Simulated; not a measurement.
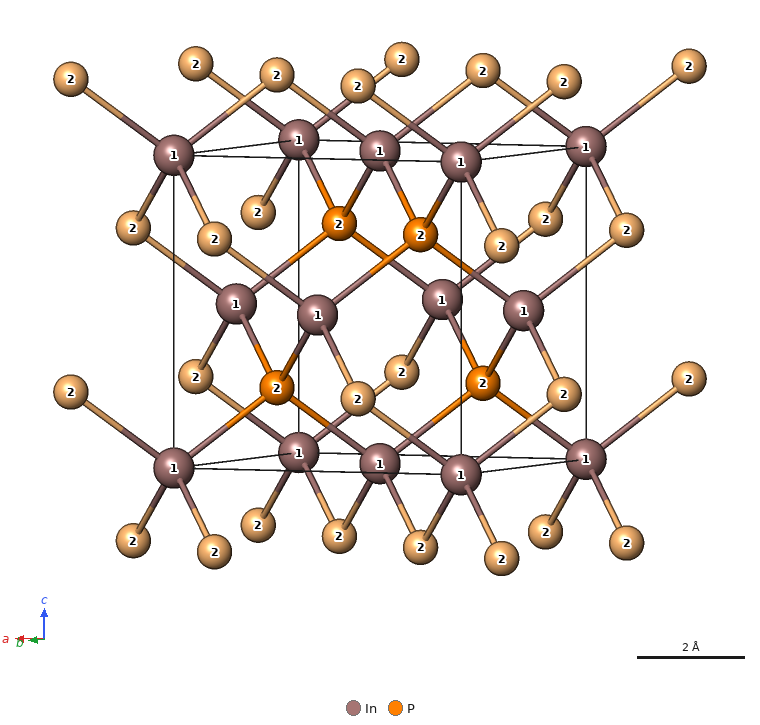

*The structure (ball-and-stick view of the cell 4 times as large as that of the calculation, set on its symmetry axes, seen at an oblique angle; neighbours outside the cell are drawn fainter; atoms are numbered from 1 in the order of the input). An atom can appear more than once, as a periodic image.*

## Run report: InP, single-point calculation

- system: InP (F-43m, 2 atoms in the cell)
- method: DFT, PBE, plane waves, PAW, no spin polarisation

The structure derives from an entry of the Crystallography Open Database. Figures and captions count atoms from 1; the log counts them from 0 in places.

Input:
```yaml
crystal:
  lattice:
    - [0.0, 2.9305005221, 2.9305005221]
    - [2.9305005221, 0.0, 2.9305005221]
    - [2.9305005221, 2.9305005221, 0.0]
  atoms:
    - { symbol: In, position: [0.0, 0.0, 0.0] }
    - { symbol: P, position: [0.75, 0.75, 0.75] }
basis:
  ecutwfc: 420
  ecutrho_ratio: 4
kpoints:
  mp_grid: { grid: [8, 8, 8] }
hamiltonian:
  xc: pbe
scf:
  occupations: { method: fermi_dirac, width: 0.1 }
output:
  forces: true
  stress: true
  write_density: true
  write_potential: true
  elf: true
  volumetric_format: npy
```

Machine: 4 threads of Arm Neoverse V1, 24 GiB of memory available, shared host.

Run as:
```bash
dft run input.yaml --threads 4 --pin off --max-ram 8192MiB --backend cpu --events-out ev --progress --plain --runs-dir out
```

What the program printed:
```
Engine: dft, aarch64-unknown-linux-gnu
Pseudopotentials: kind: paw
Pseudopotential: In, paw, valence charge 13, recommended cutoff 420 eV (normal), In.paw
Pseudopotential: P, paw, valence charge 5, recommended cutoff 420 eV (normal), P.paw
Functional definition: PBE
  parameter kappa = 0.804
  parameter beta = 0.06672455060314922
  exchange = pbe_x(kappa = kappa, mu = beta*pi^2/3)
  correlation = pbe_c(beta = beta)
Crystal: 2 atoms, lattice volume = 50.333 Å³
Basis set: ecut = 420 eV, 941 PW (Γ), exchange–correlation on 60×60×60 points (8 copies of the dense FFT grid, shifted against one another)
Bands: 13, of which v1, the nominal top of the filled ones, is band 9 counted from 1 (8 counted from 0)
Symmetry: 24 space group operations
Space group: F-43m (ITA 216), of the structure as read, at distance tolerance 3.7e-5 Å
k-points: 29 of 512 (time reversal used)
Non-local potential: In, projectors of the file, l = 0: 2, l = 1: 2, l = 2: 2, l = 3: 2
Non-local potential: P, projectors of the file, l = 0: 2, l = 1: 2, l = 2: 2
PAW form: soft (Blöchl's): semilocal exchange-correlation on the pseudo side does not see the compensation charge
PAW one-centre angular grid: In, 590 points (default); XC on 64 Gauss nodes
PAW one-centre angular grid: P, 110 points (default); XC on 64 Gauss nodes
Initial density: superposition of atomic densities (neutral atoms: chi_scale 0, normalization atom), corrected by the library's trained network
Initial wavefunctions: pseudopotential atomic-orbital guess
Functional: x = pbe(κ = 0.804, μ = 0.2195149727645171), c = pbe(β = 0.06672455060314922)
SCF iter   1: F=—  HF=-6353.983314 eV  |F-HF|=—  |Δ(HF+E_count)|=         —  Δρ=1.96e-3  dr2=4.09e-3  ethr=1.77e-3  ⟨swp⟩=6.2  Hψ=2455  notcnv=0
preconditioner: auto → none  [insulator: Δε(μ)=0.702 eV  Ē_g=14.748 eV  σ=0.100 eV  W_gap=0.91  n_scr=14 (ndim 8)  ℏωp=22.2 eV  f_vac=0.021  D(μ)=0.01/eV (n_scr^D=0)  ε∞_Penn≈3.3]
SCF iter   2: F=—  HF=-6353.981225 eV  |F-HF|=—  |Δ(HF+E_count)|=   2.09e-3  Δρ=1.21e-3  dr2=7.33e-4  ethr=2.27e-5  ⟨swp⟩=2.0  Hψ=879  notcnv=0
SCF iter   3: F=—  HF=-6353.981019 eV  |F-HF|=—  |Δ(HF+E_count)|=   2.06e-4  Δρ=3.64e-4  dr2=6.67e-5  ethr=4.07e-6  ⟨swp⟩=2.0  Hψ=641  notcnv=0
SCF iter   4: F=—  HF=-6353.981062 eV  |F-HF|=—  |Δ(HF+E_count)|=   4.32e-5  Δρ=1.21e-4  dr2=5.60e-6  ethr=3.71e-7  ⟨swp⟩=2.0  Hψ=657  notcnv=0
SCF iter   5: F=—  HF=-6353.981064 eV  |F-HF|=—  |Δ(HF+E_count)|=   1.76e-6  Δρ=6.56e-5  dr2=2.03e-6  ethr=3.11e-8  ⟨swp⟩=2.0  Hψ=642  notcnv=0
SCF iter   6: F=-6353.981064 eV  HF=-6353.981064 eV  |F-HF|=3.35e-8  |Δ(HF+E_count)|=   4.47e-7  Δρ=1.19e-5  dr2=6.30e-8  ethr=5.56e-10  ⟨swp⟩=10.7  Hψ=3258  notcnv=0
SCF 1 converged in 6 iterations: F = -6353.981064 eV  dr2 = 6.30e-8
  greatest PAW one-centre occupation: 0.981 electrons in one spin orbital (limit 2), on the In atom at site 0 (counted from 0), in its partial waves of l = 2
SCF converged after 6 iterations
Free energy (F): -6353.981064 eV
Harris-Foulkes:  -6353.981064 eV  (|F-HF|=3.35e-8)
Internal energy: -6353.980776 eV  (E = F + TS)
E sigma→0 (E₀):  -6353.980920 eV
Entropy (-TS):   -0.000288 eV (-0.144 meV/atom)
Fermi energy:    7.453205 eV
--- Per-component energies (eV) ---
  E_band       = -52.082500
  E_kinetic    = 313.783309
  E_local      = -1398.244984  (includes V_loc(G=0)·N_el)
  E_nonlocal   = 401.492837
  E_hartree    = 551.615393
  E_xc         = -276.703778
  E_vxc        = -160.009431  (∫ρ·V_xc dr)
  E_paw        = -4725.215513  (= ΣΔE_a)
  E_vpaw       = -312.342605  (= ΣTr[D̂ρ^β])
  E_aug_tail   = 0.000030  (compensation charges beyond the density's cutoff)
  E_ewald      = -1220.708069
  E_smearing   = -0.000288  (= −TS)
  E_closure    = -0.000000  (closes the sum)
  Σ components = -6353.981064   (vs F -6353.981064, Δ=0.00e0)
--- Forces (eV/Å), atoms counted from 1 ---
  atom   1  In    -0.00000000     0.00000000     0.00000000
  atom   2  P      0.00000000    -0.00000000     0.00000000
  max |Σ_I F_I| component: 9.25e-17 eV/Å
--- Stress (GPa, compression-positive) ---
        3.340759      -0.000000      -0.000000
       -0.000000       3.340759       0.000000
       -0.000000       0.000000       3.340759
  P = ⅓ Tr σ = 3.3408 GPa (33.408 kbar)
--- Band table (eV; the first three rows and the last of 29) ---
  k-point 0: bands = ["-7.1903", "-7.1903", "-7.1903", "-7.0380", "-7.0380", "-4.5204", "6.9964", "6.9964", "6.9964", "7.7118", "11.0858", "11.0858", "11.0858"]
  k-point 1: bands = ["-7.2093", "-7.1828", "-7.1828", "-7.0379", "-7.0379", "-4.3419", "5.4593", "6.8104", "6.8104", "8.6537", "11.2395", "11.3627", "11.3627"]
  k-point 2: bands = ["-7.2527", "-7.1669", "-7.1669", "-7.0354", "-7.0354", "-3.8434", "3.5580", "6.4394", "6.4394", "8.7952", "11.7856", "11.7856", "12.3171"]
  k-point 28: bands = ["-7.3424", "-7.1301", "-7.0941", "-7.0585", "-7.0230", "-2.0634", "1.3993", "4.0454", "4.0867", "11.2876", "11.3770", "12.5666", "13.2013"]
```

File rho_z.tsv:
```
# z_ang	rho[e/angstrom^3]
# format = dft-planar-average/11
# lattice	0.000000000	2.930500522	2.930500522
# lattice	2.930500522	0.000000000	2.930500522
# lattice	2.930500522	2.930500522	0.000000000
# sites	2
# site	49	0.000000000	0.000000000	0.000000000
# site	15	4.395750783	4.395750783	4.395750783
0.000000	8.949219e-1
0.138145	8.357833e-1
0.276290	7.219901e-1
0.414435	5.790995e-1
0.552580	4.347023e-1
0.690726	3.099334e-1
0.828871	2.159148e-1
0.967016	1.537339e-1
1.105161	1.172493e-1
1.243306	9.800127e-2
1.381451	8.951238e-2
1.519596	8.836848e-2
1.657741	9.296653e-2
1.795887	1.025303e-1
1.934032	1.167502e-1
2.072177	1.351213e-1
2.210322	1.562496e-1
2.348467	1.778185e-1
2.486612	1.975684e-1
2.624757	2.150970e-1
2.762902	2.328100e-1
2.901048	2.547917e-1
3.039193	2.855196e-1
3.177338	3.302806e-1
3.315483	3.951483e-1
3.453628	4.839692e-1
3.591773	5.938927e-1
3.729918	7.126664e-1
3.868063	8.190459e-1
4.006208	8.870471e-1
```

File v_z.tsv:
```
# z_ang	v_es[eV]	v_tot[eV]
# format = dft-planar-average/11
# xc	pbe
# density_cutoff_ev	1680
# datasets	In=:simpson_from_first_knot:soft	P=:simpson_from_first_knot:soft
# lattice	0.000000000	2.930500522	2.930500522
# lattice	2.930500522	0.000000000	2.930500522
# lattice	2.930500522	2.930500522	0.000000000
# sites	2
# site	49	0.000000000	0.000000000	0.000000000
# site	15	4.395750783	4.395750783	4.395750783
0.000000	-5.435063e-1	-1.248136e1
0.138145	1.231561e-1	-1.142936e1
0.276290	8.548608e-1	-1.017527e1
0.414435	1.735616e0	-8.651573e0
0.552580	2.789655e0	-6.858682e0
0.690726	4.004105e0	-4.839202e0
0.828871	5.320821e0	-2.720777e0
0.967016	6.636578e0	-6.982375e-1
1.105161	7.807779e0	9.994054e-1
1.243306	8.696848e0	2.168335e0
1.381451	9.278147e0	2.834645e0
1.519596	9.626475e0	3.188782e0
1.657741	9.770444e0	3.259458e0
1.795887	9.699117e0	2.996337e0
1.934032	9.398722e0	2.411032e0
2.072177	8.812188e0	1.467093e0
2.210322	7.846071e0	8.988556e-2
2.348467	6.492989e0	-1.691582e0
2.486612	4.879524e0	-3.738476e0
2.624757	3.202464e0	-5.865452e0
2.762902	1.638790e0	-7.907725e0
2.901048	2.611001e-1	-9.771413e0
3.039193	-9.749088e-1	-1.146474e1
3.177338	-2.052822e0	-1.297692e1
3.315483	-2.853646e0	-1.419206e1
3.453628	-3.256489e0	-1.495637e1
3.591773	-3.207594e0	-1.519108e1
3.729918	-2.754277e0	-1.492748e1
3.868063	-2.041954e0	-1.428748e1
4.006208	-1.261470e0	-1.343381e1
```

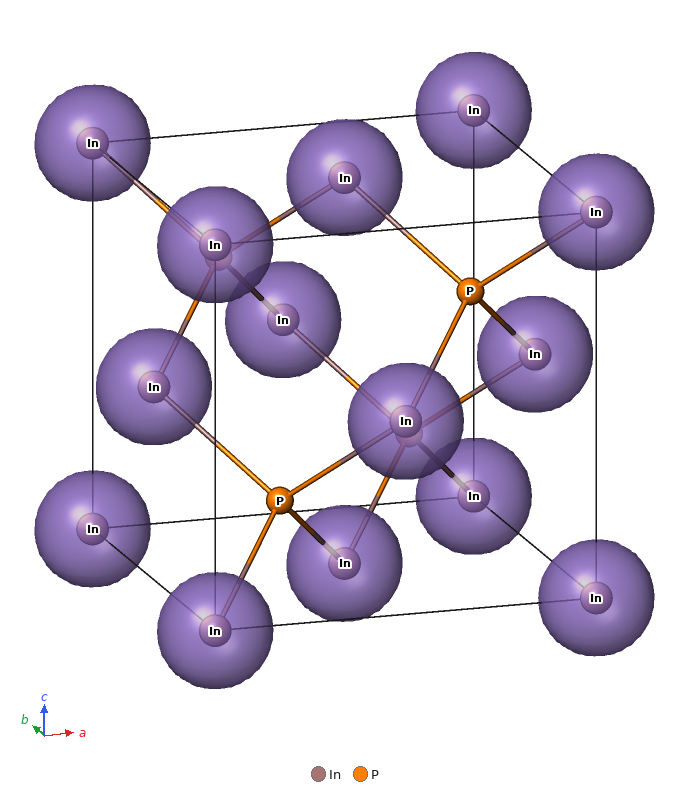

*Isosurface of the valence charge density (pseudo) at 1 e/Å³ (purple), seen slightly off an axis. Sticks mark near contacts. The outline is the cell set on symmetry axes.*

At this value the density breaks into separate islands; it holds about 45 % of the electrons treated as valence (semicore included). It is pinched off along the In–P (2.54 Å) contacts. On the grid the lowest density along these lines, outside the cores, is 0.45 e/Å³ (In–P, 2.54 Å). The fields are those of the smooth PAW valence density.

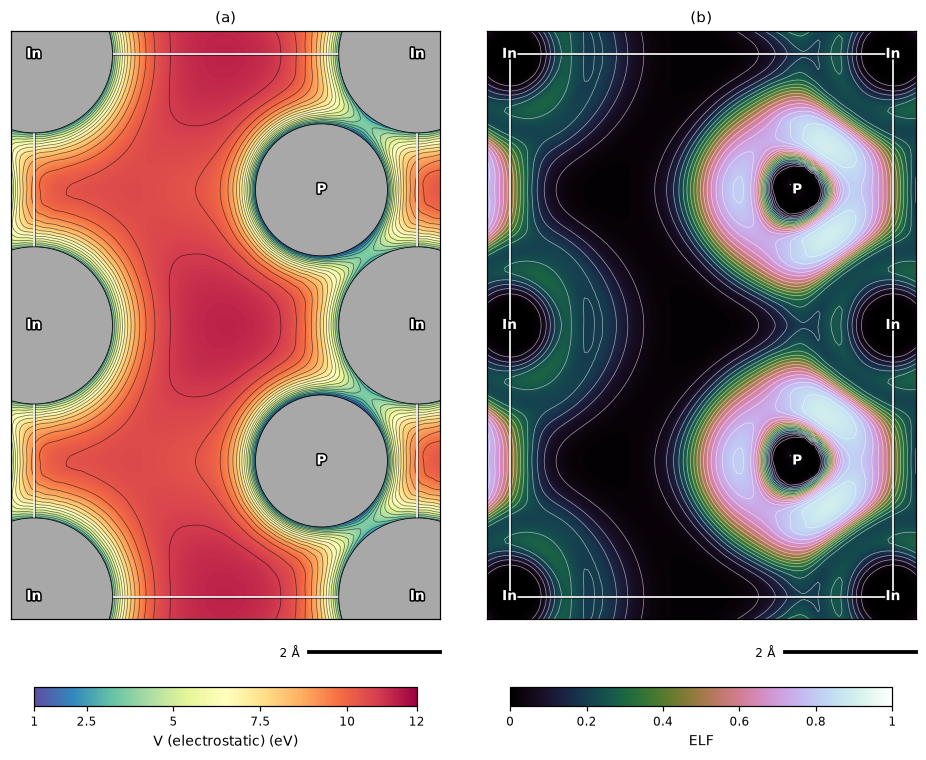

*(a) electrostatic potential energy of an electron; (b) ELF on the (110) plane of the conventional cell. Grey discs, where drawn, cover atomic cores.*

In–P (2.54 Å): the ELF is about 0.55 at the midpoint. Outside the cores the potential energy rises away from the atoms and is highest about 2.5 Å from the nearest atoms; outside the discs it spans about 10 eV, and its zero is arbitrary.

Results in brief:

- outcome: converged
- space group (tolerance 0.01 Å): F-43m (216)
- electrons treated: 18
- free energy: −6353.9811 eV
- Fermi energy: 7.453 eV
- pressure: 3.34 GPa
- largest force (length of the vector): under 0.001 eV/Å
- wall time: 0.92 s (CPU time 3 s)
- peak memory: 0.33 GiB

Settings chosen away from the usual ones: scf.occupations.method = "fermi_dirac", scf.occupations.width = 0.1.
